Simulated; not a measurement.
**Do the potentials matter for GW? AlN (P6_3mc) at Γ**

Wanted: the error that frozen cores and pseudisation leave in GW for AlN (P6_3mc).

Main program and level: unnamed code; G0W0 on PBE, plane waves, several kinds of atomic data.

The database entry behind the starting cell differs from later determinations by our own check (inner coordinate u about 0.002 short), so it need not match the best structure at ambient conditions.

## (1) The starting structure

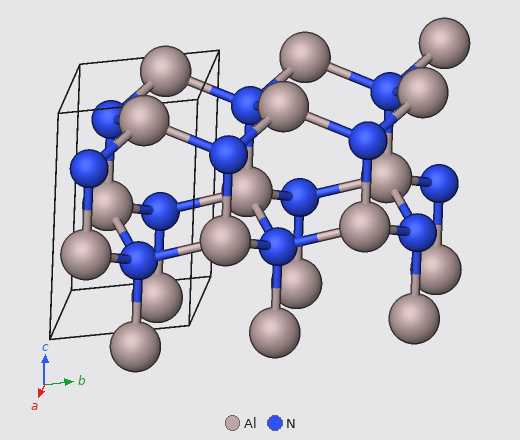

Start, viewed slightly off an axis; aluminium light grey, nitrogen blue. 2×3×1 cells are drawn. Some periodic images of atoms are drawn too.

Structure file:

```cif
data_structure
_symmetry_space_group_name_H-M 'P 1'
_symmetry_Int_Tables_number 1
_cell_length_a 3.1130
_cell_length_b 3.1130
_cell_length_c 4.9810
_cell_angle_alpha 90.000
_cell_angle_beta 90.000
_cell_angle_gamma 120.000
_cell_volume 41.80
loop_
_atom_site_label
_atom_site_type_symbol
_atom_site_fract_x
_atom_site_fract_y
_atom_site_fract_z
_atom_site_occupancy
Al1 Al 0.33333 0.66667 0.00000 1
Al2 Al 0.66667 0.33333 0.50000 1
N3 N 0.33333 0.66667 0.38000 1
N4 N 0.66667 0.33333 0.88000 1
```

The cell and positions come from the Crystallography Open Database and are kept as given unless a step says otherwise.

## (2) PAW set soft_1 data

Now the one-shot GW correction: screening in the RPA, then the self-energy of the levels asked for. This step takes PAW set soft_1 files.

This step: G0W0 on PBE, plane waves, PAW; PAW set soft_1.

Input file input.yaml:

```yaml
crystal:
  lattice:
    - [3.113, 0.0, 0.0]
    - [-1.5565, 2.695937082, 0.0]
    - [0.0, 0.0, 4.981]
  atoms:
    - { symbol: Al, position: [0.3333333333, 0.6666666667, 0.0] }
    - { symbol: Al, position: [0.6666666667, 0.3333333333, 0.5] }
    - { symbol: "N", position: [0.3333333333, 0.6666666667, 0.38] }
    - { symbol: "N", position: [0.6666666667, 0.3333333333, 0.88] }
kpoints:
  mp_grid: { grid: [6, 6, 4] }
hamiltonian:
  xc: pbe
  pseudopotentials: { kind: paw, paw: { folder: soft_1 } }
scf:
  occupations: { method: fixed }
gw:
  n_empty_bands: 174
  ecut_chi: 150.0
  qp_bands: [v6, c3]
  qp_kpoints: [[0, 0, 0]]
  screening: { model: contour_deformation }
```

Launch:

```bash
> dft run input.yaml --threads 3 --pin off --max-ram 92160MiB --backend cuda --events-out ev --progress --plain --runs-dir out --devices 1 --max-vram 13GiB
```

Numbers of over 12 decimals in the logs are rounded to 6 here.

The program printed:

```text
GPUs: using 1 of 1 available (devices: 1).
Engine: dft, x86_64-unknown-linux-gnu
Pseudopotentials: kind: paw
Pseudopotential: Al, paw, valence charge 3, recommended cutoff 420 eV (normal), soft_1/Al.paw
Pseudopotential: N, paw, valence charge 5, recommended cutoff 420 eV (normal), soft_1/N.paw
Functional definition: PBE
  parameter kappa = 0.804
  parameter beta = 0.066725
  exchange = pbe_x(kappa = kappa, mu = beta*pi^2/3)
  correlation = pbe_c(beta = beta)
device memory: the entry about to start is reckoned to put 0.5 GiB on a device that reports 53.2 GiB free (of which the cap on the GPU budget leaves the run 13.0 GiB)
GPU FFT provider: cuFFT
GPU libraries: cuBLAS 13.8.2, cuFFT 12.4.0, cuSOLVER 12.3.4
Crystal: 4 atoms, lattice volume = 41.803 Å³
Basis set: ecut = 420 eV, 809 PW (Γ)
Bands: 12, of which v1, the nominal top of the filled ones, is band 8 counted from 1 (7 counted from 0)
Symmetry: 12 space group operations
Space group: P63mc (ITA 186), of the structure as read, at distance tolerance 3.5e-5 Å
k-points: 21 of 144 (time reversal used)
Non-local potential: Al, projectors of the file, l = 0: 2, l = 1: 2, l = 2: 1
Non-local potential: N, projectors of the file, l = 0: 2, l = 1: 2, l = 2: 1
PAW form: soft (Blöchl's): semilocal exchange-correlation on the pseudo side does not see the compensation charge
PAW one-centre angular grid: Al, 110 points (default); XC on 64 Gauss nodes
PAW one-centre angular grid: N, 110 points (default); XC on 64 Gauss nodes
Initial density: superposition of atomic densities (chi_scale 0.1, normalization cell, long waves kept (reshape's long-wave potential 0.00 eV rms))
Initial wavefunctions: pseudopotential atomic-orbital guess
GPU buffer pool allocated for 20736 grid points (all kernels)
GPU transforms: local potential and band sums: pruned to the plane-wave sphere, on 24×24×36
Functional: x = pbe(κ = 0.804, μ = 0.219515), c = pbe(β = 0.066725)
SCF iter   1: F=—  HF=-1851.407366 eV  |F-HF|=—  |Δ(HF+E_count)|=         —  Δρ=1.39e-1  dr2=9.84e0  ethr=3.10e-3  ⟨swp⟩=4.8  Hψ=1366  notcnv=0  defer=10
preconditioner: auto → none  [insulator: Δε(μ)=5.473 eV  Ē_g=14.253 eV  n_scr=2 (ndim 8)  ℏωp=23.0 eV  f_vac=0.000  ε∞_Penn≈3.6]
SCF iter   2: F=—  HF=-1848.928367 eV  |F-HF|=—  |Δ(HF+E_count)|=    2.48e0  Δρ=7.66e-2  dr2=1.45e0  ethr=3.10e-3  ⟨swp⟩=3.0  Hψ=755  notcnv=0  defer=37
SCF iter   3: F=—  HF=-1848.520590 eV  |F-HF|=—  |Δ(HF+E_count)|=   4.08e-1  Δρ=2.33e-2  dr2=1.15e-1  ethr=3.10e-3  ⟨swp⟩=2.3  Hψ=614  notcnv=0  defer=38
SCF iter   4: F=—  HF=-1848.508347 eV  |F-HF|=—  |Δ(HF+E_count)|=   1.22e-2  Δρ=1.38e-3  dr2=3.99e-4  ethr=7.19e-4  ⟨swp⟩=2.0  Hψ=294  notcnv=0  defer=42
SCF iter   5: F=—  HF=-1848.508201 eV  |F-HF|=—  |Δ(HF+E_count)|=   1.47e-4  Δρ=3.70e-4  dr2=1.43e-5  ethr=2.49e-6  ⟨swp⟩=2.1  Hψ=402  notcnv=0  defer=42
SCF iter   6: F=—  HF=-1848.508205 eV  |F-HF|=—  |Δ(HF+E_count)|=   4.74e-6  Δρ=2.94e-5  dr2=2.35e-7  ethr=8.92e-8  ⟨swp⟩=2.0  Hψ=420  notcnv=0  defer=1
SCF iter   7: F=-1848.508205 eV  HF=-1848.508205 eV  |F-HF|=1.96e-9  |Δ(HF+E_count)|=   7.05e-8  Δρ=2.65e-6  dr2=1.58e-9  ethr=6.25e-10  ⟨swp⟩=4.1  Hψ=1133  notcnv=0
SCF 1 converged in 7 iterations: F = -1848.508205 eV  dr2 = 1.58e-9
[...]
device memory: the entry about to start is reckoned to put 0.5 GiB on a device that reports 53.2 GiB free (of which the cap on the GPU budget leaves the run 13.0 GiB)
NSCF: frozen V_eff on 21 k-points, pencils in batches of 32, up to order 48
[...]
device memory: the entry about to start is reckoned to put 3.2 GiB on a device that reports 53.2 GiB free (of which the cap on the GPU budget leaves the run 13.0 GiB)
NSCF: frozen V_eff on 21 k-points
G₀W₀ screening: q 1/21
[... further progress lines ...]
SCF converged after 7 iterations
Free energy (F): -1848.508205 eV
Harris-Foulkes:  -1848.508205 eV  (|F-HF|=1.96e-9)
Internal energy: -1848.508205 eV  (E = F + TS)
E sigma→0 (E₀):  -1848.508205 eV
Fermi energy:    7.112566 eV
--- Per-component energies (eV) ---
  E_band       = 30.290657
  E_kinetic    = 313.411637
  E_local      = -420.951055  (includes V_loc(G=0)·N_el)
  E_nonlocal   = 89.108486
  E_hartree    = 155.484674
  E_xc         = -198.151116
  E_vxc        = -214.040176  (∫ρ·V_xc dr)
  E_paw        = -1195.749342  (= ΣΔE_a)
  E_vpaw       = -48.209650  (= ΣTr[D̂ρ^β])
  E_aug_tail   = 0.001782  (compensation charges beyond the density's cutoff)
  E_ewald      = -591.663270
  E_smearing   = -0.000000  (= −TS)
  E_closure    = 0.000000  (closes the sum)
  Σ components = -1848.508205   (vs F -1848.508205, Δ=0.00e0)
--- Band table (eV; the first three rows and the last of 21) ---
  k-point 0: bands = [... 4 lower, 6.2847, 6.9331, 6.9331, 7.1126, 11.3260, 13.7812, 17.7273, 18.2821]
  k-point 1: bands = [... 4 lower, 6.3749, 6.3749, 6.8333, 6.8333, 12.2816, 13.8987, 17.3977, 18.2493]
  k-point 2: bands = [... 4 lower, 6.5992, 6.5992, 6.5992, 6.5992, 13.5800, 13.5800, 17.4644, 17.4644]
  k-point 20: bands = [... 4 lower, 3.2960, 3.2960, 6.3358, 6.3358, 14.5445, 14.5445, 14.9799, 14.9799]
--- G₀W₀: contour deformation, 6 samples at zero and on the imaginary axis and 2 off it, 144 q-points, 174 empty bands' worth ---
  eigenvalues of the whole cell's RPA ε∞ on this k-mesh (on a slab, of 1 + 4πα/V) = 4.2233, 4.2233, 4.3727; static W/v taken at q = 0 is 0.234416
  bands read: the sum over 182 bands ends inside a degenerate multiplet in 1 slot, whose members it reads at an even weight; the widest, k=0: bands 182 to 183 (counted from 1) at 1/2 each
    ik  band        ε_KS         Σx   Σc(E_QP)       V_xc       Z   E_QP_lin       E_QP  E_QP is
     0     3      1.1519   -19.7543     4.6378   -13.8577  0.7187    -0.1670    -0.1068  root
     0     4      6.2847   -21.7044     3.2773   -17.3902  0.7786     5.2369     5.2478  root
     0     5      6.2847   -21.7044     3.2773   -17.3902  0.7786     5.2369     5.2478  root
     0     6      6.9331   -21.7172     3.0898   -17.6723  0.7816     5.9696     5.9780  root
     0     7      6.9331   -21.7172     3.0898   -17.6723  0.7816     5.9696     5.9780  root
     0     8      7.1126   -21.7778     3.0398   -17.8132  0.7816     6.1800     6.1878  root
     0     9     11.3260    -9.8000    -3.9291   -14.4586  0.8165    12.0590    12.0555  root
     0    10     13.7812    -7.9362    -4.4430   -13.2051  0.8230    14.6123    14.6071  root
     0    11     17.7273    -8.1959    -5.8008   -15.0204  0.7562    18.7718    18.7510  root
```

Elapsed: 8 s, on 1 × NVIDIA H100 80GB HBM3 (shared by 6 runs) with 3 threads of AMD EPYC 7R13 (Zen 3), shared host; peak memory 1.1 GiB.

Reading the cycles: dr2 is the Hartree energy of the density residual (eV), the measure of convergence; HF is the Harris–Foulkes estimate of the energy, which meets the free energy F at convergence.

This step gave:

* bands summed: 182
* RPA ε∞ on this mesh (eigenvalues): 4.223, 4.223, 4.373
* plane waves in the screening matrix: 159
* q-points in the mesh: 144
* least direct G0W0 gap on the computed points: 5.868 eV

## (3) Hard PAW data

This step: G0W0 on PBE, plane waves, PAW.

Edit input.yaml of step 2 so:

```diff
@@ -14,3 +14,3 @@
   xc: pbe
-  pseudopotentials: { kind: paw, paw: { folder: soft_1 } }
+  pseudopotentials: { kind: paw, source: dft }
 scf:
```

The program printed:

```text
GPUs: using 1 of 1 available (devices: 1).
[...]
GPU FFT provider: cuFFT
GPU libraries: cuBLAS 13.8.2, cuFFT 12.4.0, cuSOLVER 12.3.4
Crystal: 4 atoms, lattice volume = 41.803 Å³
Basis set: ecut = 900 eV, 2587 PW (Γ)
Bands: 20, of which v1, the nominal top of the filled ones, is band 16 counted from 1 (15 counted from 0)
[... 1 set-up line left out ...]
[...]
k-points: 21 of 144 (time reversal used)
[...]
GPU buffer pool allocated for 51200 grid points (all kernels)
[...]
SCF iter   1: F=—  HF=-5637.380532 eV  |F-HF|=—  |Δ(HF+E_count)|=         —  Δρ=1.21e-1  dr2=6.66e0  ethr=3.10e-3  ⟨swp⟩=5.1  Hψ=1956  notcnv=0  defer=40
[...]
SCF iter   7: F=-5635.650730 eV  HF=-5635.650730 eV  |F-HF|=5.19e-8  |Δ(HF+E_count)|=   6.38e-7  Δρ=1.48e-5  dr2=7.35e-8  ethr=3.13e-10  ⟨swp⟩=7.0  Hψ=2291  notcnv=0
SCF 1 converged in 7 iterations: F = -5635.650730 eV  dr2 = 7.35e-8
[...]
NSCF: frozen V_eff on 21 k-points, pencils in batches of 32, up to order 80
[...]
NSCF: frozen V_eff on 21 k-points
G₀W₀ screening: q 1/21
[... further progress lines ...]
SCF converged after 7 iterations
Free energy (F): -5635.650730 eV
[...]
Internal energy: -5635.650730 eV  (E = F + TS)
E sigma→0 (E₀):  -5635.650730 eV
Fermi energy:    8.746617 eV
[...]
--- Band table (eV; the first three rows and the last of 21) ---
  k-point 0: bands = [... 12 lower, 7.9159, 8.5679, 8.5679, 8.7466, 12.9675, 15.4100, 19.3597, 19.9123]
  k-point 1: bands = [... 12 lower, 8.0066, 8.0066, 8.4676, 8.4676, 13.9206, 15.5280, 19.0283, 19.8786]
  k-point 2: bands = [... 12 lower, 8.2324, 8.2324, 8.2324, 8.2324, 15.2144, 15.2144, 19.0868, 19.0868]
  k-point 20: bands = [... 12 lower, 4.9214, 4.9214, 7.9655, 7.9655, 16.1829, 16.1829, 16.6094, 16.6094]
[...]
0    11      2.7736   -19.8060     4.6198   -13.9103  0.7220     1.4374     1.4977  root
     0    12      7.9159   -21.7250     3.2694   -17.4200  0.7804     6.8696     6.8804  root
     0    13      7.9159   -21.7250     3.2694   -17.4200  0.7804     6.8696     6.8804  root
     0    14      8.5679   -21.7248     3.0782   -17.6925  0.7833     7.6054     7.6137  root
     0    15      8.5679   -21.7248     3.0782   -17.6925  0.7833     7.6054     7.6137  root
     0    16      8.7466   -21.7864     3.0284   -17.8336  0.7833     7.8146     7.8223  root
     0    17     12.9675    -9.7655    -3.9712   -14.4177  0.8181    13.6514    13.6484  root
     0    18     15.4100    -7.8902    -4.5257   -13.1710  0.8247    16.1693    16.1651  root
     0    19     19.3597    -8.1829    -5.8351   -15.0091  0.7584    20.3696    20.3507  root
```

The job ended after 12 s (1 × NVIDIA H100 80GB HBM3 (shared by 6 runs) with 3 threads; peak memory 1.3 GiB; 20 s of CPU time).

This step gave:

| Item | Value |
| --- | --- |
| bands summed | 190 |
| RPA ε∞ on this mesh (eigenvalues) | 4.260, 4.260, 4.408 |
| plane waves in the screening matrix | 159 |
| q-points in the mesh | 144 |
| least direct G0W0 gap on the computed points | 5.826 eV |

## (4) Norm-conserving data

This step: G0W0 on PBE, plane waves, norm-conserving pseudopotentials.

Edit input.yaml of step 3 so:

```diff
@@ -14,3 +14,3 @@
   xc: pbe
-  pseudopotentials: { kind: paw, source: dft }
+  pseudopotentials: { kind: nc }
 scf:
```

The program printed:

```text
GPUs: using 1 of 1 available (devices: 1).
[...]
GPU FFT provider: cuFFT
GPU libraries: cuBLAS 13.8.2, cuFFT 12.4.0, cuSOLVER 12.3.4
Crystal: 4 atoms, lattice volume = 41.803 Å³
Basis set: ecut = 1240 eV, 4127 PW (Γ)
Bands: 12, of which v1, the nominal top of the filled ones, is band 8 counted from 1 (7 counted from 0)
[... 1 set-up line left out ...]
[...]
k-points: 21 of 144 (time reversal used)
[...]
0     6      6.9195   -21.7149     3.0819   -17.6853  0.7815     5.9636     5.9719  root
     0     7      6.9195   -21.7149     3.0819   -17.6853  0.7815     5.9636     5.9719  root
     0     8      7.0993   -21.7768     3.0330   -17.8259  0.7815     6.1737     6.1814  root
     0     9     11.3135    -9.7787    -3.9225   -14.4361  0.8164    12.0518    12.0483  root
     0    10     13.7466    -7.9221    -4.4408   -13.2043  0.8231    14.5934    14.5880  root
     0    11     17.7078    -8.1841    -5.8087   -15.0161  0.7560    18.7518    18.7310  root
[key lines of the parts left out:]
SCF converged after 6 iterations
Free energy (F): -929.124263 eV
Fermi energy:    7.099311 eV
```

Elapsed: 13 s, on 1 × NVIDIA H100 80GB HBM3 (shared by 6 runs) with 3 threads; peak memory 1.3 GiB; 17 s of CPU time.

This step gave:

| Quantity | Value |
| --- | --- |
| bands summed | 182 |
| RPA ε∞ on this mesh (eigenvalues) | 4.235, 4.235, 4.382 |
| plane waves in the screening matrix | 159 |
| least direct G0W0 gap on the computed points | 5.867 eV |

## (5) All-electron data

This step: G0W0 on PBE, plane waves, all-electron datasets made for the crystal.

Edit input.yaml of step 4 so:

```diff
@@ -14,3 +14,3 @@
   xc: pbe
-  pseudopotentials: { kind: nc }
+  pseudopotentials: { kind: all_electron }
 scf:
```

The program printed:

```text
GPUs: using 1 of 1 available (devices: 1).
[...]
GPU FFT provider: cuFFT
GPU libraries: cuBLAS 13.8.2, cuFFT 12.4.0, cuSOLVER 12.3.4
Crystal: 4 atoms, lattice volume = 41.803 Å³
Basis set: ecut = 2640 eV, 12899 PW (Γ), exchange–correlation on 108×108×180 points (8 copies of the dense FFT grid, shifted against one another)
Bands: 24, of which v1, the nominal top of the filled ones, is band 20 counted from 1 (19 counted from 0)
[...]
0    18      8.7146   -21.7229     3.0687   -17.6902  0.7837     7.7422     7.7506  root
     0    19      8.7146   -21.7229     3.0687   -17.6902  0.7837     7.7422     7.7506  root
     0    20      8.8934   -21.7844     3.0190   -17.8313  0.7837     7.9515     7.9593  root
     0    21     13.1137    -9.7706    -3.9906   -14.4224  0.8186    13.7776    13.7748  root
     0    22     15.5565    -7.8955    -4.5579   -13.1749  0.8252    16.2819    16.2780  root
     0    23     19.5048    -8.1818    -5.8484   -15.0074  0.7588    20.5005    20.4820  root
[key lines of the parts left out:]
SCF converged after 8 iterations
Free energy (F): -16200.804432 eV
Fermi energy:    8.893386 eV
```

The job ended after 30 s (1 × NVIDIA H100 80GB HBM3 (shared by 6 runs) with 3 threads; peak memory 2.3 GiB).

This step gave:

| Quantity | Value |
| --- | --- |
| bands summed | 194 |
| RPA ε∞ on this mesh (eigenvalues) | 4.269, 4.269, 4.417 |
| plane waves in the screening matrix | 159 |
| least direct G0W0 gap on the computed points | 5.815 eV |

## (6) The levels at Γ

PBE levels at Γ, in eV from the top filled level at Γ, which need not be the valence top:

```csv
band,PAW set soft_1,hard PAW,norm-conserving,all-electron
v6,-5.961,-5.973,-5.980,-5.973
v5,-0.828,-0.831,-0.833,-0.831
v4,-0.828,-0.831,-0.833,-0.831
v3,-0.179,-0.179,-0.180,-0.179
v2,-0.179,-0.179,-0.180,-0.179
v1,0.000,0.000,0.000,0.000
c1,4.213,4.221,4.214,4.220
c2,6.669,6.663,6.647,6.663
c3,10.615,10.613,10.608,10.611
```

G0W0 levels at Γ, in eV from the top filled level at Γ, which need not be the valence top:

```csv
band,PAW set soft_1,hard PAW,norm-conserving,all-electron
v6,-6.295,-6.325,-6.307,-6.320
v5,-0.940,-0.942,-0.945,-0.942
v4,-0.940,-0.942,-0.945,-0.942
v3,-0.210,-0.209,-0.210,-0.209
v2,-0.210,-0.209,-0.210,-0.209
v1,0.000,0.000,0.000,0.000
c1,5.868,5.826,5.867,5.816
c2,8.419,8.343,8.407,8.319
c3,12.563,12.528,12.550,12.523
```

Times are wall times on 1 × NVIDIA H100 80GB HBM3 (shared by 6 runs) with 3 threads of AMD EPYC 7R13 (Zen 3), shared host, good to a factor of about two.

```csv
data,cutoff (eV),plane waves,electrons,time,host memory (GiB)
PAW set soft_1,420,809,16.0,8 s,1.1
hard PAW,900,2587,32.0,12 s,1.3
norm-conserving,1240,4127,16.0,13 s,1.3
all-electron,2640,12899,40.0,30 s,2.3
```

## (7) Summary of results

```yaml
paw_set_soft_1: direct gap at Γ 5.87 eV (start 4.21 eV)
hard_paw: direct gap at Γ 5.83 eV (start 4.22 eV)
norm_conserving: direct gap at Γ 5.87 eV (start 4.21 eV)
all_electron: direct gap at Γ 5.82 eV (start 4.22 eV)
settings: 6×6×4 mesh, 174 empty bands, screening to 150 eV
```

Against the all-electron run, the direct G0W0 gap at Γ differs by +0.05 eV (PAW set soft_1), +0.01 eV (hard PAW) and +0.05 eV (norm-conserving), and the starting gap by −0.01, +0.001 and −0.01 eV. The largest difference in any level is +0.10 eV, for c2 on PAW set soft_1 data. All runs share mesh, empty bands and screening cutoff, which are modest; harder data converge more slowly in bands, so part of the differences is basis error.

[Paths, hosts, dates, memory and timing lines, banners, echoed tables and standing remarks are left out of the program output.]

[Logs are printed without paths, hosts, clocks, repeated set-up lines and the standing remarks that a program may print on its own settings, such as how far it seeks lower states.]

[Runs of the session that timed out or met a known fault of the program may be left out.]

[Cells called generated may have been cut or substituted from an entry of the Crystallography Open Database or the Materials Project.]

[Hosts, paths, dates, database ids (printed as entryN), source tags and the programs' standing remarks are cut or masked in the printed files.]
